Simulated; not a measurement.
**The energy per atom of Na3Sb (P6_3/mmc)**

A reference phase for chemical potentials: Na3Sb (P6_3/mmc).

Main program and level: unnamed code; plane-wave PAW DFT, PBEsol; relaxation of a reference phase for chemical potentials; PAW set soft_1.

**1. The structure**

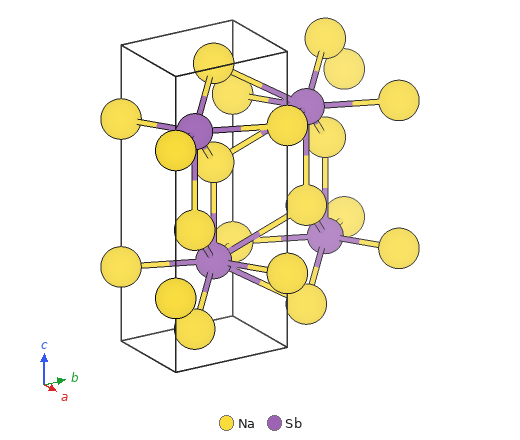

The cell as given, slightly off an axis (sodium yellow, antimony purple). 1×2×1 cells are drawn. Bonds to atoms that aren't drawn are left out. Some periodic images of atoms are drawn too.

**2. Reference phase**

Lattice and positions are set free, within the symmetry that the program keeps.

pbesol/input.yaml reads:

```yaml
crystal:
  lattice:
    - [5.3206814, 0.0, 0.0]
    - [-2.6603407, 4.6078453, 0.0]
    - [0.0, 0.0, 9.470085]
  atoms:
    - { symbol: Na, position: [0.33333333, 0.66666667, 0.917201] }
    - { symbol: Na, position: [0.66666667, 0.33333333, 0.417201] }
    - { symbol: Na, position: [0.0, 0.0, 0.25] }
    - { symbol: Na, position: [0.0, 0.0, 0.75] }
    - { symbol: Na, position: [0.33333333, 0.66666667, 0.582799] }
    - { symbol: Na, position: [0.66666667, 0.33333333, 0.082799] }
    - { symbol: Sb, position: [0.66666667, 0.33333333, 0.75] }
    - { symbol: Sb, position: [0.33333333, 0.66666667, 0.25] }
basis:
  ecutwfc: 420
  xc_grid: 2
hamiltonian:
  xc: pbesol
  pseudopotentials: { kind: paw, paw: { folder: soft_1 }, xc_functional: pbe }
kpoints:
  mp_grid: { grid: [6, 6, 3] }
scf:
  occupations: { method: fermi_dirac, width: 0.01 }
  max_iter: 150
output:
  forces: true
  stress: true
relax:
  f_tol: 0.01
  max_steps: 60
  cell: {}
checkpoint:
  write: "../pbesol.run"
  compress: false
  write_wavefunctions: false
  write_every: 100000
```

Launch:

```console
dft run input.yaml --threads 8 --pin off --max-ram 15073MiB --backend cpu --events-out ev --progress --plain --runs-dir out
```

Numbers of over 12 decimals in the logs are rounded to 6 here.

Log:

```text
[... repeated set-up lines and file paths are left out, and long positions are rounded to six places ...]
Engine: dft, x86_64-unknown-linux-gnu
Pseudopotentials: kind: paw
Pseudopotential: Na, paw, valence charge 9, recommended cutoff 420 eV (normal), soft_1/Na.paw
Pseudopotential: Sb, paw, valence charge 15, recommended cutoff 420 eV (normal), soft_1/Sb.paw
Functional definition: PBEsol
  exchange = pbesol_x
  correlation = pbesol_c
Crystal: 8 atoms, lattice volume = 232.177 Å³
Basis set: ecut = 420 eV, 4513 PW (Γ), exchange–correlation on 72×72×128 points (8 copies of the dense FFT grid, shifted against one another)
Bands: 51, of which v1, the nominal top of the filled ones, is band 42 counted from 1 (41 counted from 0)
Symmetry: 24 space group operations
Space group: P63/mmc (ITA 194), of the structure as read, at distance tolerance 6.1e-5 Å
k-points: 14 of 108
Non-local potential: Na, projectors of the file, l = 0: 3, l = 1: 2, l = 2: 1
Non-local potential: Sb, projectors of the file, l = 0: 2, l = 1: 2, l = 2: 2, l = 3: 1
PAW form: soft (Blöchl's): semilocal exchange-correlation on the pseudo side does not see the compensation charge
PAW frozen core: Na, regenerated for the run's functional, and the local potential with it (the file was generated under x = pbe(κ = 0.804, μ = 0.219515), c = pbe(β = 0.066725))
PAW frozen core: Sb, regenerated for the run's functional, and the local potential with it (the file was generated under x = pbe(κ = 0.804, μ = 0.219515), c = pbe(β = 0.066725))
PAW one-centre angular grid: Na, 110 points (default); XC on 64 Gauss nodes
PAW one-centre angular grid: Sb, 590 points (default); XC on 64 Gauss nodes
Initial density: superposition of atomic densities (chi_scale 0.1, normalization cell, long waves kept (reshape's long-wave potential 0.00 eV rms))
Initial wavefunctions: pseudopotential atomic-orbital guess
Functional: x = pbesol(κ = 0.804, μ = 0.123457), c = pbesol(β = 0.046)
SCF iter   1: F=—  HF=-21676.483568 eV  |F-HF|=—  |Δ(HF+E_count)|=         —  Δρ=3.81e-2  dr2=3.76e0  ethr=3.10e-3  ⟨swp⟩=7.5  Hψ=3203  notcnv=0
preconditioner: auto → Resta (q_TF=auto, 2.303 Å⁻¹)  ε∞=3.5  [insulator: Δε(μ)=0.064 eV  Ē_g=6.142 eV  σ=0.010 eV  W_gap=0.92  n_scr=36 (ndim 8)  ℏωp=9.7 eV  f_vac=0.000  D(μ)=0.20/eV (n_scr^D=0)  ε∞_Penn≈3.5]
SCF iter   2: F=—  HF=-21675.100715 eV  |F-HF|=—  |Δ(HF+E_count)|=    1.38e0  Δρ=1.38e-2  dr2=5.31e-1  ethr=3.10e-3  ⟨swp⟩=3.0  Hψ=1500  notcnv=0  defer=39
SCF iter   3: F=—  HF=-21674.996204 eV  |F-HF|=—  |Δ(HF+E_count)|=   1.05e-1  Δρ=4.94e-3  dr2=9.46e-2  ethr=6.32e-4  ⟨swp⟩=3.9  Hψ=1309  notcnv=0  defer=39
SCF iter   4: F=—  HF=-21674.988775 eV  |F-HF|=—  |Δ(HF+E_count)|=   7.43e-3  Δρ=9.10e-4  dr2=4.19e-3  ethr=1.13e-4  ⟨swp⟩=2.3  Hψ=873  notcnv=0  defer=39
SCF iter   5: F=—  HF=-21674.989393 eV  |F-HF|=—  |Δ(HF+E_count)|=   6.18e-4  Δρ=2.85e-4  dr2=3.13e-4  ethr=4.99e-6  ⟨swp⟩=2.7  Hψ=891  notcnv=0  defer=39
SCF iter   6: F=—  HF=-21674.989577 eV  |F-HF|=—  |Δ(HF+E_count)|=   1.84e-4  Δρ=1.22e-4  dr2=2.43e-5  ethr=3.73e-7  ⟨swp⟩=3.0  Hψ=1290  notcnv=0  defer=39
SCF iter   7: F=—  HF=-21674.989689 eV  |F-HF|=—  |Δ(HF+E_count)|=   1.12e-4  Δρ=3.01e-5  dr2=2.30e-6  ethr=2.89e-8  ⟨swp⟩=2.0  Hψ=1302  notcnv=0  defer=39
SCF iter   8: F=-21674.989690 eV  HF=-21674.989690 eV  |F-HF|=1.04e-8  |Δ(HF+E_count)|=   1.65e-6  Δρ=4.93e-6  dr2=7.34e-8  ethr=1.19e-10  ⟨swp⟩=3.6  Hψ=3141  notcnv=0
SCF 1 converged in 8 iterations: F = -21674.989690 eV  dr2 = 7.34e-8
  greatest PAW one-centre occupation: 0.999 electrons in one spin orbital (limit 2), on the Na atom at site 3 (counted from 0), in its partial waves of l = 0
relax step   1: F+E_penalty+E_count = -21674.98969031 eV  Δ(F+E_penalty+E_count) = +0.000e0 eV  max|allowed force component| = 8.301e-3 eV/Å  Δτ_max = 0.0000 Å  P = -0.101 GPa  Ω = 232.177 Å³  (8 SCF iters, dr2 threshold 1.00e-7 eV, accepted)
[... the SCF cycles and remarks between the steps are left out from here to the last step ...]
relax step   2: F+E_penalty+E_count = -21674.99006367 eV  Δ(F+E_penalty+E_count) = -3.734e-4 eV  max|allowed force component| = 1.258e-3 eV/Å  Δτ_max = 0.0021 Å  P = -0.038 GPa  Ω = 231.472 Å³  energy of the carried Pulay correction = +2.183e-5 eV  (5 SCF iters, dr2 threshold 3.01e-8 eV, accepted)
Initial wavefunctions: pseudopotential atomic-orbital guess (no wavefunctions were taken with the density)
iter 1 solved again at ethr=3.17e-7 eV; its pass at ethr=3.10e-3 eV (dr2=2.67e-4 eV) is discarded
SCF iter   1: F=—  HF=-21674.989927 eV  |F-HF|=—  |Δ(HF+E_count)|=         —  Δρ=2.76e-6  dr2=7.93e-9  ethr=3.17e-7  ⟨swp⟩=3.9  Hψ=4659  notcnv=0
eigensolver tolerance schedule: the retry pair's looser diagonalisation over-reported the residual by 33600.45 of it (diagonalisation noise at an unbounded share of the residual, at the tolerance the schedule requests for it); [...]
SCF iter   2: F=—  HF=-21674.990039 eV  |F-HF|=—  |Δ(HF+E_count)|=   1.12e-4  Δρ=1.23e-6  dr2=2.26e-9  ethr=9.45e-12  ⟨swp⟩=3.9  Hψ=1922  notcnv=0
SCF iter   3: F=—  HF=-21674.990039 eV  |F-HF|=—  |Δ(HF+E_count)|=   1.64e-9  Δρ=6.96e-7  dr2=1.02e-9  ethr=2.69e-12  ⟨swp⟩=2.0  Hψ=1261  notcnv=0
SCF iter   4: F=-21674.990039 eV  HF=-21674.990039 eV  |F-HF|=5.82e-11  |Δ(HF+E_count)|=   1.08e-9  Δρ=1.63e-7  dr2=6.59e-11  ethr=1.00e-12  ⟨swp⟩=3.0  Hψ=2897  notcnv=0
SCF 3 converged in 4 iterations: F = -21674.990039 eV  dr2 = 6.59e-11
relax step   3: F+E_penalty+E_count = -21674.99003887 eV  Δ(F+E_penalty+E_count) = +2.479e-5 eV  max|allowed force component| = 1.261e-3 eV/Å  Δτ_max = 0.0000 Å  P = -0.038 GPa  Ω = 231.472 Å³  stress off target by 4.28e-2 GPa  SCF on the basis re-selected at this cell (its energy is not comparable with the rows above)  (4 SCF iters)
basis re-selected at this cell: Δ(F+E_penalty+E_count) = +2.479e-5 eV, ΔP = +0.000 GPa vs the last step (what re-selecting the basis moved, of the pressure what is left beyond the Pulay correction that the steps carried, after the strain that the cell walked [...]
SCF converged after 4 iterations
Free energy (F): -21674.990039 eV
Harris-Foulkes:  -21674.990039 eV  (|F-HF|=5.82e-11)
Internal energy: -21674.990039 eV  (E = F + TS)
E sigma→0 (E₀):  -21674.990039 eV
Fermi energy:    3.920938 eV
--- Per-component energies (eV) ---
  E_band       = -1752.758698
  E_kinetic    = 1008.500338
  E_local      = -12711.435181  (includes V_loc(G=0)·N_el)
  E_nonlocal   = 2458.401329
  E_hartree    = 4632.799564
  E_xc         = -413.184874
  E_vxc        = -462.343238  (∫ρ·V_xc dr)
  E_paw        = -10642.487479  (= ΣΔE_a)
  E_vpaw       = -1311.481019  (= ΣTr[D̂ρ^β])
  E_aug_tail   = 0.000299  (compensation charges beyond the density's cutoff)
  E_ewald      = -6008.575907
  E_core_change = 0.991873  (= ΣΔE_core)
  E_smearing   = -0.000000  (= −TS)
  E_closure    = -0.000000  (closes the sum)
  Σ components = -21674.990039   (vs F -21674.990039, Δ=0.00e0)
--- Forces (eV/Å), atoms counted from 1 ---
  atom   1  Na    -0.00000000    -0.00000000     0.00126148
  atom   2  Na    -0.00000000     0.00000000     0.00126148
  atom   3  Na     0.00000000    -0.00000000     0.00000000
  atom   4  Na     0.00000000     0.00000000     0.00000000
  atom   5  Na    -0.00000000    -0.00000000    -0.00126148
  atom   6  Na    -0.00000000     0.00000000    -0.00126148
  atom   7  Sb     0.00000000     0.00000000     0.00000000
  atom   8  Sb    -0.00000000    -0.00000000     0.00000000
  max |Σ_I F_I| component: 7.81e-18 eV/Å
--- Stress (GPa, compression-positive) ---
       -0.036055       0.000000       0.000000
        0.000000      -0.036055       0.000000
        0.000000       0.000000      -0.042845
  P = ⅓ Tr σ = -0.0383 GPa (-0.383 kbar)
--- Relaxed structure (2 steps of the walk, 2 accepted, 1 SCFs on fresh bases) ---
  F+E_penalty+E_count = -21674.99003887 eV   max|allowed force component| = 1.261e-3 eV/Å   (the final SCF, on the basis selected at the relaxed cell)
  cell:  # Å, volume = 231.4716 Å³
    - [5.315860, 0.0, 0.0]
    - [-2.657930, 4.603670, 0.0]
    - [0.0, 0.0, 9.458450]
  atoms:
    - { symbol: Na, position: [0.333333, 0.666667, 0.917427] }
    - { symbol: Na, position: [0.666667, 0.333333, 0.417427] }
    - { symbol: Na, position: [0, 0, 0.25] }
    - { symbol: Na, position: [0, 0, 0.75] }
    - { symbol: Na, position: [0.333333, 0.666667, 0.582573] }
    - { symbol: Na, position: [0.666667, 0.333333, 0.082573] }
    - { symbol: Sb, position: [0.666667, 0.333333, 0.75] }
    - { symbol: Sb, position: [0.333333, 0.666667, 0.25] }
```

Wall time 5.1 s (8 threads of AMD EPYC 7B13 (Zen 3), shared host); peak memory 0.86 GiB; 34 s of CPU time.

Step by step:

| step | energy less that of the first step (eV) | largest force component (eV/Å) | pressure (GPa) | volume (Å³) |
| --- | --- | --- | --- | --- |
| 1 | 0.0000 | 0.0083 | -0.10 | 232.18 |
| 2 | -0.0004 | 0.0013 | -0.04 | 231.47 |
| 3* | -0.0003 | 0.0013 | -0.04 | 231.47 |

Relaxation steps marked * repeat the geometry before them on a plane-wave basis chosen anew for their cell, so energy and pressure can jump there.

The run keeps the 24 symmetry operations that it works with, so distortions that break them were not tested.

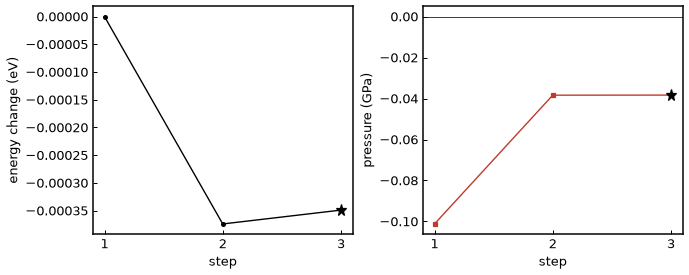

Energy and pressure along the relaxation. Stars mark steps on a basis chosen anew.

| conventional cell, symmetrised | before | after | change |
| --- | --- | --- | --- |
| a (Å) | 5.321 | 5.316 | -0.1 % |
| b (Å) | 5.321 | 5.316 | -0.1 % |
| c (Å) | 9.470 | 9.458 | -0.1 % |
| volume (Å³/atom) | 29.02 | 28.93 | -0.3 % |

The relaxed structure:

```xyz
8
Lattice="5.3159 0.0000 0.0000 -2.6579 4.6037 0.0000 0.0000 0.0000 9.4584" Properties=species:S:1:pos:R:3 pbc="T T T"
Na    0.0000    3.0691    8.6774
Na    2.6579    1.5346    3.9482
Na    0.0000    0.0000    2.3646
Na    0.0000    0.0000    7.0938
Na    0.0000    3.0691    5.5102
Na    2.6579    1.5346    0.7810
Sb    2.6579    1.5346    7.0938
Sb    0.0000    3.0691    2.3646
```

This step gave:

```yaml
energy_per_atom_on_the_program_s_zero: -2709.3738 eV
```

The cell shrank by 0.3 % in volume.

**3. Outcome**

| Quantity | Value |
| --- | --- |
| formation energy from Na (bcc) and Sb (A7 rhombohedral) | -0.431 eV/atom |
| volume per atom, start and end | 29.02 and 28.93 Å³ |
| cell vectors at the end, lengths | 5.316, 5.316, 9.458 Å |

**Reading.** The cell shrank by 0.3 % in volume. The energy per atom is on the program's own zero and has a meaning only in differences between runs alike.

[Logs are printed without paths, hosts, clocks, repeated set-up lines and the standing remarks that a program may print on its own settings, such as how far it seeks lower states.]

[Elemental Th, Pa, Ac and Ra were run at their measured lattice, without relaxation.]

[Hosts, paths, dates, database ids (printed as entryN), source tags and the programs' standing remarks are cut or masked in the printed files.]
